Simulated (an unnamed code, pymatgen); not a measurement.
# The cell of CrB₄ by six functionals, against the measured one

CrB₄, orthorhombic, space group Immm (No. 71); a = 2.872 Å, b = 4.748 Å and c = 5.486 Å, as measured (doi:10.1021/ic2018083). The cell and the atoms were relaxed at zero pressure with six functionals in the unnamed code.

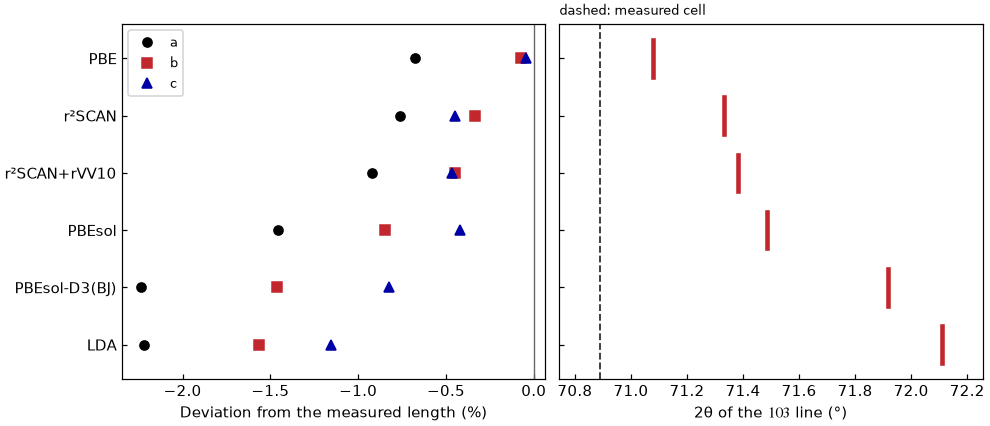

The volume deviates by −4.9 % with LDA, the smallest cell, to −0.8 % with PBE, the largest. LDA, PBEsol and PBE follow in their usual order: LDA binds most strongly, PBE least. The dispersion correction in PBEsol-D3(BJ) makes the cell's volume 1.8 % smaller than with PBEsol alone. In a powder pattern that matters: with Co Kα₁ radiation (1.7890 Å) the (103) line stands at 70.89° for the measured cell and between 71.08° and 72.11° for the computed ones. The computed cells leave out thermal expansion and zero-point motion, which usually make a real cell slightly larger; it was measured at 293 K.

| functional | a (Å) | b (Å) | c (Å) | volume (%) |
| --- | --- | --- | --- | --- |
| measured | 2.872 | 4.748 | 5.486 |  |
| LDA | 2.808 | 4.674 | 5.422 | −4.9 |
| PBEsol-D3(BJ) | 2.808 | 4.679 | 5.440 | −4.5 |
| PBEsol | 2.830 | 4.708 | 5.463 | −2.7 |
| r²SCAN+rVV10 | 2.845 | 4.727 | 5.460 | −1.8 |
| r²SCAN | 2.850 | 4.732 | 5.461 | −1.5 |
| PBE | 2.852 | 4.745 | 5.483 | −0.8 |

Wall times of the underlying runs (CrB4), all on 4 threads of Intel Xeon at 2.70GHz, shared host:

| program | run | level | atoms | k-mesh | cutoff | wall time |
| --- | --- | --- | --- | --- | --- | --- |
| pymatgen | X-ray powder pattern | – | – | – | – | 2 s |
| unnamed code | cell relaxation | PBEsol, spin-polarised | 5 | 13×13×13 | 420 eV | 82 s |
| unnamed code | cell relaxation | PBE, spin-polarised | 5 | 13×13×13 | 420 eV | 69 s |
| unnamed code | cell relaxation | LDA, spin-polarised | 5 | 13×13×13 | 420 eV | 80 s |
| unnamed code | cell relaxation | r2SCAN, spin-polarised | 5 | 13×13×13 | 500 eV | 2.3 min |
| unnamed code | cell relaxation | r2SCAN+rVV10, spin-polarised | 5 | 13×13×13 | 500 eV | 2.1 min |
| unnamed code | cell relaxation | PBEsol-D3(BJ), spin-polarised | 5 | 13×13×13 | 420 eV | 73 s |
